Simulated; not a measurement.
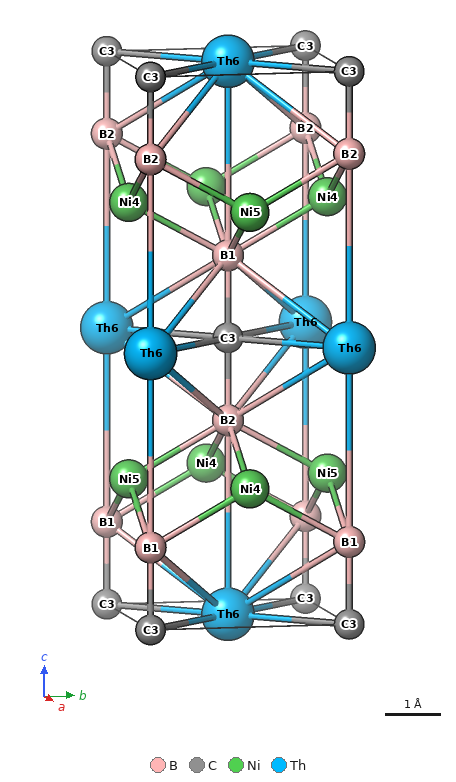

The starting structure (ball-and-stick view of the cell 2 times as large as that of the calculation, set on its symmetry axes, seen slightly off an axis; atoms are numbered from 1 in the order of the input).

Geometry relaxation, with input and output: ThNi$_{2}$B$_{2}$C (part 1 of 2)

- system: ThNi$_{2}$B$_{2}$C (I4/mmm, 6 atoms in the cell)
- method: DFT PBE, scalar-relativistic, plane waves, PAW, spin-polarised

The structure derives from a Materials Project entry. Figures and captions count atoms from 1; the log counts them from 0 in places.

**The input**
```yaml
crystal:
  lattice:
    - [-1.8496099525, 1.8496099525, 5.0716244345]
    - [1.8496099525, -1.8496099525, 5.0716244345]
    - [1.8496099525, 1.8496099525, -5.0716244345]
  atoms:
    - { symbol: B, position: [0.1490902257, 0.1490902257, 0.0] }
    - { symbol: B, position: [0.8509097743, 0.8509097743, 0.0] }
    - { symbol: C, position: [0.0, 0.0, 0.0] }
    - { symbol: Ni, position: [0.75, 0.25, 0.5], spin: 0.05 }
    - { symbol: Ni, position: [0.25, 0.75, 0.5], spin: -0.05 }
    - { symbol: Th, position: [0.5, 0.5, 0.0] }
basis:
  ecutwfc: 420
  ecutrho_ratio: 4
kpoints:
  mp_grid: { grid: [10, 10, 10] }
hamiltonian:
  xc: pbe
scf:
  occupations: { method: gaussian, width: 0.05 }
  lower_state_search: "off"
output:
  forces: true
  stress: true
  eigenvalues: true
  populations: true
magnetization:
  spin_polarized: true
relax:
  f_tol: 0.01
  max_steps: 40
  cell: { stress_tol: 0.1, fix: [volume] }
checkpoint:
  read: start.run
  write: ck
  compress: false
  write_wavefunctions: false
  write_every: 100000
```

Machine: 8 threads of Arm Neoverse V1, 24 GiB of memory available, shared host.

Run as:
```bash
dft run input.yaml --threads 8 --pin off --max-ram 12288MiB --backend cpu --events-out ev --progress --plain --runs-dir out
```

**Log**
```
basis.fft_grid_basis auto: the FFT boxes are laid along the combinations [[1, 0, 1], [0, 1, 1], [0, 0, 1]] of the cell's own vectors, 3.699, 3.699 and 5.706 Å long. The dense box has 25×25×40 points. Along the cell's own vectors, as sized, it would have 40×40×40, 2.56 times as many. Of the 8 symmetry operations that the crystal satisfies within crystal.symmetry.tolerance (time reversal apart; of a slab, those that keep its plane) the dense box along the cell's own vectors carries 8, and the one as laid loses 6 of those. basis.fft_grid_basis: typed keeps the cell's own vectors: state it where this run's energies or levels are differenced outside the engine with another run's, or held beside a run that keeps those vectors.
Th: projections on atomic orbitals take those of the free atom [Xe 4f14 5d10] 5f0 6s2 6p6 6d2 7s2, of charge +0.00 (hamiltonian.pseudopotentials.projection_atoms); the dataset's partial waves leave at most 9.8e-5 of an orbital's norm unspanned inside its sphere
Engine: dft, aarch64-unknown-linux-gnu
Pseudopotentials: kind: paw
Pseudopotential: B, paw, valence charge 3, recommended cutoff 420 eV (normal), B.paw
Pseudopotential: C, paw, valence charge 4, recommended cutoff 420 eV (normal), C.paw
Pseudopotential: Ni, paw, valence charge 18, recommended cutoff 420 eV (normal), Ni.paw
Pseudopotential: Th, paw, valence charge 12, recommended cutoff 420 eV (normal), Th.paw
Functional definition: PBE
  parameter kappa = 0.804
  parameter beta = 0.06672455060314922
  exchange = pbe_x(kappa = kappa, mu = beta*pi^2/3)
  correlation = pbe_c(beta = beta)
Crystal: 6 atoms, lattice volume = 69.401 Å³
Basis set: ecut = 420 eV, 1357 PW (Γ), FFT grids on a1+a3, a2+a3, a3, exchange–correlation on 50×50×80 points (8 copies of the dense FFT grid, shifted against one another)
Bands: 36, of which v1, the nominal top of the filled ones, is band 29 counted from 1 (28 counted from 0)
Symmetry: 8 space group operations
Space group: I-4m2 (ITA 119), of the structure as read, at distance tolerance 4.1e-5 Å
Magnetic group: BNS 139.538 (UNI 1198), of the structure as read, at distance tolerance 4.1e-5 Å
k-points: 102 of 1000 (time reversal used)
Non-local potential: B, projectors of the file, l = 0: 2, l = 1: 2, l = 2: 1
Non-local potential: C, projectors of the file, l = 0: 2, l = 1: 2, l = 2: 1
Non-local potential: Ni, projectors of the file, l = 0: 3, l = 1: 2, l = 2: 3, l = 3: 1
Non-local potential: Th, projectors of the file, l = 0: 3, l = 1: 2, l = 2: 2, l = 3: 3
PAW form: soft (Blöchl's): semilocal exchange-correlation on the pseudo side does not see the compensation charge
PAW one-centre angular grid: B, 110 points (default); XC on 64 Gauss nodes
PAW one-centre angular grid: C, 110 points (default); XC on 64 Gauss nodes
PAW one-centre angular grid: Ni, 590 points (default); XC on 64 Gauss nodes
PAW one-centre angular grid: Th, 590 points (default); XC on 64 Gauss nodes
Initial density: read from a saved state, or passed on in memory by an earlier SCF of this step, an earlier step, the calling program or the single point that the run made first
Stability of the state it starts from, as read at its close in the collinear treatment: not read negative (Ritz values of 1 − χ₀K, real part plus size of imaginary part, from 0.74 to 1.0, by its mixing steps under the symmetry group of the SCF that read it); its run was given moments
Starting moments: Σ|m| = 0.1 μB on 2 of 6 sites; this step starts from the density that it was given
Initial wavefunctions: pseudopotential atomic-orbital guess
Functional: x = pbe(κ = 0.804, μ = 0.2195149727645171), c = pbe(β = 0.06672455060314922)
iter 1 solved again at ethr=8.68e-6 eV; its pass at ethr=3.10e-3 eV (dr2=5.03e-3 eV) is discarded
SCF iter   1: F=—  HF=-25478.862342 eV  |F-HF|=—  |Δ(HF+E_count)|=         —  Δρ=1.09e-3 (↑1.09e-3 ↓1.09e-3)  dr2=6.18e-3  dr2_m=4.74e-13  M=0.000 μB ∫|m|=0.000 μB  β_m=0.30  ethr=8.68e-6  ⟨swp⟩=2.2  Hψ=40849  notcnv=0
preconditioner: auto → Kerker (q_TF=auto, 2.648 Å⁻¹)  [metal: Δε(μ)=0.021 eV  Ē_g=7.971 eV  σ=0.050 eV  W_gap=0.23  n_scr=24 (ndim 8)  ℏωp=28.2 eV  f_vac=0.000  D(μ)=2.43/eV (n_scr^D=16)]
spin=Collinear: Kerker preconditioning applied to the charge; magnetization (m = ρ↑ − ρ↓) channel mixes plain (no charge-response kernel on spin).
SCF iter   2: F=—  HF=-25478.862002 eV  |F-HF|=—  |Δ(HF+E_count)|=   3.40e-4  Δρ=9.36e-4 (↑9.36e-4 ↓9.36e-4)  dr2=1.99e-3  dr2_m=7.20e-12  M=0.000 μB ∫|m|=0.000 μB  β_m=0.27  ethr=8.68e-6  ⟨swp⟩=2.0  Hψ=9172  notcnv=0
SCF iter   3: F=—  HF=-25478.861813 eV  |F-HF|=—  |Δ(HF+E_count)|=   1.89e-4  Δρ=4.59e-4 (↑4.59e-4 ↓4.59e-4)  dr2=1.69e-3  dr2_m=3.41e-12  M=0.000 μB ∫|m|=0.000 μB  β_m=0.23  ethr=3.43e-6  ⟨swp⟩=2.0  Hψ=9446  notcnv=0
SCF iter   4: F=—  HF=-25478.861608 eV  |F-HF|=—  |Δ(HF+E_count)|=   2.05e-4  Δρ=2.30e-4 (↑2.30e-4 ↓2.30e-4)  dr2=3.77e-4  dr2_m=1.42e-12  M=0.000 μB ∫|m|=0.000 μB  β_m=0.52  ethr=2.92e-6  ⟨swp⟩=1.0  Hψ=7352  notcnv=0
SCF iter   5: F=—  HF=-25478.861523 eV  |F-HF|=—  |Δ(HF+E_count)|=   8.47e-5  Δρ=9.48e-5 (↑9.45e-5 ↓9.48e-5)  dr2=4.05e-5  dr2_m=1.54e-11  M=0.000 μB ∫|m|=0.000 μB  β_m=0.76  ethr=6.50e-7  ⟨swp⟩=2.0  Hψ=10075  notcnv=0
SCF iter   6: F=—  HF=-25478.861514 eV  |F-HF|=—  |Δ(HF+E_count)|=   8.93e-6  Δρ=3.39e-5 (↑3.39e-5 ↓3.39e-5)  dr2=2.72e-6  dr2_m=4.26e-13  M=0.000 μB ∫|m|=0.000 μB  β_m=0.79  ethr=6.99e-8  ⟨swp⟩=2.2  Hψ=9459  notcnv=0
SCF iter   7: F=—  HF=-25478.861516 eV  |F-HF|=—  |Δ(HF+E_count)|=   1.49e-6  Δρ=1.08e-4 (↑1.08e-4 ↓1.08e-4)  dr2=2.42e-5  dr2_m=1.78e-13  M=0.000 μB ∫|m|=0.000 μB  β_m=0.79  ethr=4.69e-9  ⟨swp⟩=2.0  Hψ=12828  notcnv=0
SCF iter   8: F=—  HF=-25478.861514 eV  |F-HF|=—  |Δ(HF+E_count)|=   1.57e-6  Δρ=2.32e-5 (↑2.32e-5 ↓2.32e-5)  dr2=1.19e-6  dr2_m=3.77e-14  M=0.000 μB ∫|m|=0.000 μB  β_m=0.81  ethr=4.69e-9  ⟨swp⟩=2.0  Hψ=10078  notcnv=0
SCF iter   9: F=-25478.861514 eV  HF=-25478.861514 eV  |F-HF|=1.34e-8  |Δ(HF+E_count)|=   8.70e-8  Δρ=2.80e-6 (↑2.80e-6 ↓2.79e-6)  dr2=1.94e-8  dr2_m=2.92e-15  M=0.000 μB ∫|m|=0.000 μB  ethr=1.72e-10  ⟨swp⟩=3.7  Hψ=29123  notcnv=0
the search or the solves at the SCF's close seem to have found levels that the self-consistency loop had missed (the run counts 2). By its estimate they hold under 1e-12 electrons; where the run keeps them, the occupations were computed again with them
WARN: the starting moments were not kept: the SCF closed with an absolute magnetisation of 1.0e-7 μB, where they sum to 0.1 μB in size (2 sites). That is at most 0.1 of that sum. Measured as dr2_m measures the in/out step, that magnetisation stands 1.0e-15 eV from none, at or under the dr2_threshold of 1.0e-7 eV: it is no larger than a step whose dr2_m would equal this threshold. The system may hold no moment; this SCF shows only that its start led to no more than that. This SCF took its magnetisation from a saved state (the deck's checkpoint.read, a session's seed or a resume), or from the single point or search that the run made first, and not from the starting moments. Where the run's atoms have moved since that state, how it is taken is a key of its own (checkpoint.density_extrapolation: follow_atoms, where typed, takes the whole of its magnetisation to them with its atoms, but for some exceptions; the density_extrapolation keyword of a session's seed is the same key). To be rid of a resumed run's state, run its deck in a fresh run directory. To be rid of the state of a single point that the run made first, give starting moments in the input or, where a deck that gives them still makes one, type scf.lower_state_search: off. To try another start, run it without that state.
SCF 1 converged in 9 iterations: F = -25478.861514 eV  dr2 = 1.94e-8
  greatest PAW one-centre occupation: 1.000 electrons in one spin orbital (limit 2), on the Ni atom at site 3 (counted from 0), in its partial waves of l = 1
relax step   1: F+E_penalty+E_count = -25478.86151423 eV  Δ(F+E_penalty+E_count) = +0.000e0 eV  max|allowed force component| = 9.967e-2 eV/Å  Δτ_max = 0.0000 Å  P = -0.150 GPa  Ω = 69.401 Å³  fix = [volume]  reactions: volume -0.150 GPa  (9 SCF iters, dr2 threshold 1.00e-7 eV, accepted)
Initial density: handed on by an earlier stage of this run
Initial wavefunctions: those handed on with the density
iter 1 solved again at ethr=2.51e-6 eV; its pass at ethr=3.10e-3 eV (dr2=1.46e-3 eV) is discarded
SCF iter   1: F=—  HF=-25478.862326 eV  |F-HF|=—  |Δ(HF+E_count)|=         —  Δρ=6.67e-4 (↑6.67e-4 ↓6.67e-4)  dr2=1.44e-3  dr2_m=2.34e-8  M=0.000 μB ∫|m|=0.000 μB  β_m=0.30  ethr=2.51e-6  ⟨swp⟩=2.2  Hψ=35568  notcnv=0
preconditioner: auto → Kerker (q_TF=auto, 2.648 Å⁻¹)  [metal: Δε(μ)=0.005 eV  Ē_g=7.993 eV  σ=0.050 eV  W_gap=0.05  n_scr=24 (ndim 8)  ℏωp=28.2 eV  f_vac=0.000  D(μ)=2.51/eV (n_scr^D=24)]
spin=Collinear: Kerker preconditioning applied to the charge; magnetization (m = ρ↑ − ρ↓) channel mixes plain (no charge-response kernel on spin).
SCF iter   2: F=—  HF=-25478.862273 eV  |F-HF|=—  |Δ(HF+E_count)|=   5.29e-5  Δρ=5.37e-4 (↑5.37e-4 ↓5.37e-4)  dr2=4.57e-4  dr2_m=1.19e-8  M=0.000 μB ∫|m|=0.000 μB  β_m=0.25  ethr=2.48e-6  ⟨swp⟩=2.0  Hψ=9494  notcnv=0
SCF iter   3: F=—  HF=-25478.862221 eV  |F-HF|=—  |Δ(HF+E_count)|=   5.20e-5  Δρ=1.85e-4 (↑1.85e-4 ↓1.85e-4)  dr2=1.53e-4  dr2_m=9.11e-9  M=0.000 μB ∫|m|=0.000 μB  β_m=0.37  ethr=7.88e-7  ⟨swp⟩=2.0  Hψ=9754  notcnv=0
SCF iter   4: F=—  HF=-25478.862194 eV  |F-HF|=—  |Δ(HF+E_count)|=   2.70e-5  Δρ=8.29e-5 (↑8.29e-5 ↓8.29e-5)  dr2=1.32e-5  dr2_m=4.66e-10  M=0.000 μB ∫|m|=0.000 μB  β_m=0.62  ethr=2.64e-7  ⟨swp⟩=2.0  Hψ=9122  notcnv=0
SCF iter   5: F=—  HF=-25478.862191 eV  |F-HF|=—  |Δ(HF+E_count)|=   3.22e-6  Δρ=2.84e-5 (↑2.83e-5 ↓2.84e-5)  dr2=2.78e-6  dr2_m=1.95e-12  M=0.000 μB ∫|m|=0.000 μB  β_m=0.66  ethr=2.28e-8  ⟨swp⟩=2.0  Hψ=10804  notcnv=0
SCF iter   6: F=—  HF=-25478.862192 eV  |F-HF|=—  |Δ(HF+E_count)|=   5.21e-7  Δρ=7.57e-5 (↑7.57e-5 ↓7.56e-5)  dr2=1.20e-5  dr2_m=4.90e-13  M=-0.000 μB ∫|m|=0.000 μB  β_m=0.41  ethr=1.03e-9  ⟨swp⟩=5.8  Hψ=31483  notcnv=0  recentre
SCF iter   7: F=-25478.862191 eV  HF=-25478.862191 eV  |F-HF|=1.00e-7  |Δ(HF+E_count)|=   8.37e-7  Δρ=7.28e-6 (↑7.26e-6 ↓7.28e-6)  dr2=1.31e-7  dr2_m=1.17e-12  M=-0.000 μB ∫|m|=0.000 μB  ethr=1.03e-9  ⟨swp⟩=3.0  Hψ=26942  notcnv=0
the starting moments were not kept: the SCF closed with an absolute magnetisation of 5.3e-7 μB, where they sum to 0.1 μB in size (2 sites). That is at most 0.1 of that sum. Measured as dr2_m measures the in/out step, that magnetisation stands 1.6e-13 eV from none, at or under the dr2_threshold of 6.0e-7 eV: it is no larger than a step whose dr2_m would equal this threshold.
SCF 2 converged in 7 iterations: F = -25478.862191 eV  dr2 = 1.31e-7
relax step   2: F+E_penalty+E_count = -25478.86219067 eV  Δ(F+E_penalty+E_count) = -6.764e-4 eV  max|allowed force component| = 5.532e-2 eV/Å  Δτ_max = 0.0005 Å  P = -0.138 GPa  Ω = 69.401 Å³  energy of the carried Pulay correction = -1.158e-17 eV  fix = [volume]  reactions: volume -0.138 GPa  (7 SCF iters, dr2 threshold 6.00e-7 eV, accepted)
Basis set: ecut = 420 eV, 1349 PW (Γ), FFT grids on a1+a3, a2+a3, a3, exchange–correlation on 50×50×80 points (8 copies of the dense FFT grid, shifted against one another)
iter 1 solved again at ethr=2.12e-6 eV; its pass at ethr=3.10e-3 eV (dr2=1.23e-3 eV) is discarded
SCF iter   1: F=—  HF=-25478.862538 eV  |F-HF|=—  |Δ(HF+E_count)|=         —  Δρ=6.22e-4 (↑6.22e-4 ↓6.22e-4)  dr2=1.21e-3  dr2_m=2.06e-8  M=0.000 μB ∫|m|=0.000 μB  β_m=0.30  ethr=2.12e-6  ⟨swp⟩=2.1  Hψ=35726  notcnv=0
preconditioner: auto → Kerker (q_TF=auto, 2.648 Å⁻¹)  [metal: Δε(μ)=0.017 eV  Ē_g=7.991 eV  σ=0.050 eV  W_gap=0.19  n_scr=24 (ndim 8)  ℏωp=28.2 eV  f_vac=0.000  D(μ)=2.37/eV (n_scr^D=14)]
spin=Collinear: Kerker preconditioning applied to the charge; magnetization (m = ρ↑ − ρ↓) channel mixes plain (no charge-response kernel on spin).
SCF iter   2: F=—  HF=-25478.862490 eV  |F-HF|=—  |Δ(HF+E_count)|=   4.75e-5  Δρ=4.95e-4 (↑4.95e-4 ↓4.95e-4)  dr2=3.95e-4  dr2_m=1.05e-8  M=0.000 μB ∫|m|=0.000 μB  β_m=0.25  ethr=2.09e-6  ⟨swp⟩=2.0  Hψ=9506  notcnv=0
SCF iter   3: F=—  HF=-25478.862447 eV  |F-HF|=—  |Δ(HF+E_count)|=   4.33e-5  Δρ=1.85e-4 (↑1.85e-4 ↓1.85e-4)  dr2=1.40e-4  dr2_m=7.96e-9  M=0.000 μB ∫|m|=0.000 μB  β_m=0.35  ethr=6.80e-7  ⟨swp⟩=2.0  Hψ=9738  notcnv=0
SCF iter   4: F=—  HF=-25478.862422 eV  |F-HF|=—  |Δ(HF+E_count)|=   2.57e-5  Δρ=8.39e-5 (↑8.39e-5 ↓8.39e-5)  dr2=1.45e-5  dr2_m=5.40e-10  M=-0.000 μB ∫|m|=0.000 μB  β_m=0.57  ethr=2.42e-7  ⟨swp⟩=2.0  Hψ=8604  notcnv=0
SCF iter   5: F=—  HF=-25478.862419 eV  |F-HF|=—  |Δ(HF+E_count)|=   2.07e-6  Δρ=1.14e-4 (↑1.13e-4 ↓1.14e-4)  dr2=2.78e-5  dr2_m=2.29e-12  M=0.000 μB ∫|m|=0.000 μB  β_m=0.57  ethr=2.50e-8  ⟨swp⟩=2.0  Hψ=10830  notcnv=0
SCF iter   6: F=—  HF=-25478.862418 eV  |F-HF|=—  |Δ(HF+E_count)|=   1.90e-6  Δρ=2.77e-5 (↑2.77e-5 ↓2.77e-5)  dr2=2.03e-6  dr2_m=6.06e-12  M=0.000 μB ∫|m|=0.000 μB  β_m=0.60  ethr=2.50e-8  ⟨swp⟩=2.0  Hψ=8746  notcnv=0
SCF iter   7: F=-25478.862417 eV  HF=-25478.862417 eV  |F-HF|=2.73e-7  |Δ(HF+E_count)|=   1.85e-7  Δρ=1.12e-5 (↑1.12e-5 ↓1.12e-5)  dr2=3.03e-7  dr2_m=9.62e-13  M=0.000 μB ∫|m|=0.000 μB  ethr=7.00e-10  ⟨swp⟩=3.2  Hψ=24416  notcnv=0
the starting moments were not kept: the SCF closed with an absolute magnetisation of 3.6e-7 μB, where they sum to 0.1 μB in size (2 sites). That is at most 0.1 of that sum. Measured as dr2_m measures the in/out step, that magnetisation stands 7.9e-14 eV from none, at or under the dr2_threshold of 4.1e-7 eV: it is no larger than a step whose dr2_m would equal this threshold.
SCF 3 converged in 7 iterations: F = -25478.862417 eV  dr2 = 3.03e-7
  greatest PAW one-centre occupation: 1.000 electrons in one spin orbital (limit 2), on the Ni atom at site 4 (counted from 0), in its partial waves of l = 1
```

Run time: the PBE fixed-volume relaxation behind this (6 atoms in its input) took 34 s of wall time on 8 threads of Arm Neoverse V1. The machine was shared with other jobs. The program was a development build.
